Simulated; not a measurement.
# Relaxation around H on the O site in SnO₂

H on the O site in SnO₂, a crystal with space group Pnnm: charge state −1, in a supercell of 72 atoms whose total spin moment was set to 2 μB. The atoms were relaxed with PBEsol.

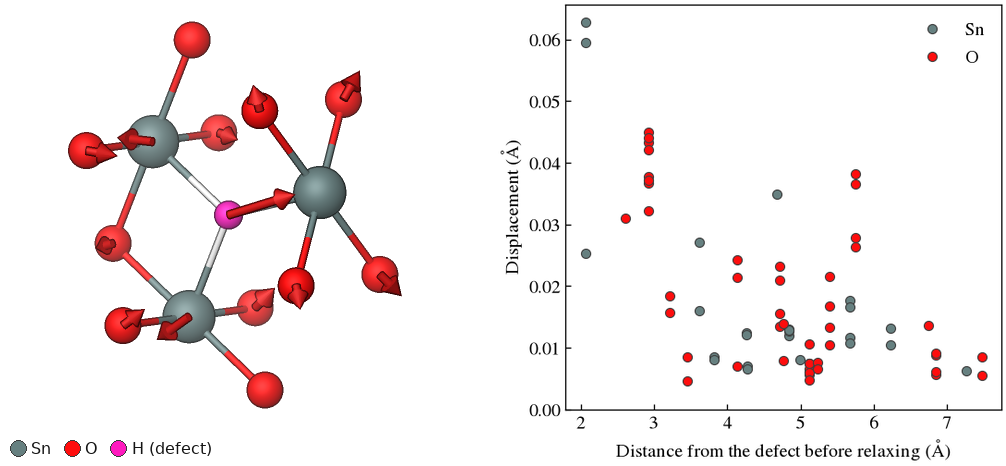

Left: the surroundings of the defect before relaxing, with arrows 14 times as long as the displacements. Right: how far each other atom moves.

The nearest neighbours of the H atom are three Sn. Some of them move toward it and others away: Sn from 2.07 Å to 1.99–2.20 Å. H itself leaves the site's centre by 0.10 Å. The largest displacement of another atom is 0.06 Å; beyond 4.8 Å, half the shortest distance between a defect and its periodic image, no atom moves by more than 0.04 Å.

The run (relaxation of atoms, PBEsol, spin-polarised, Sn24HO47, 72 atoms, charge -1, k-mesh 1×1×1, cutoff 420 eV) took 1.9 min on 8 threads of Arm Neoverse V2, shared host.
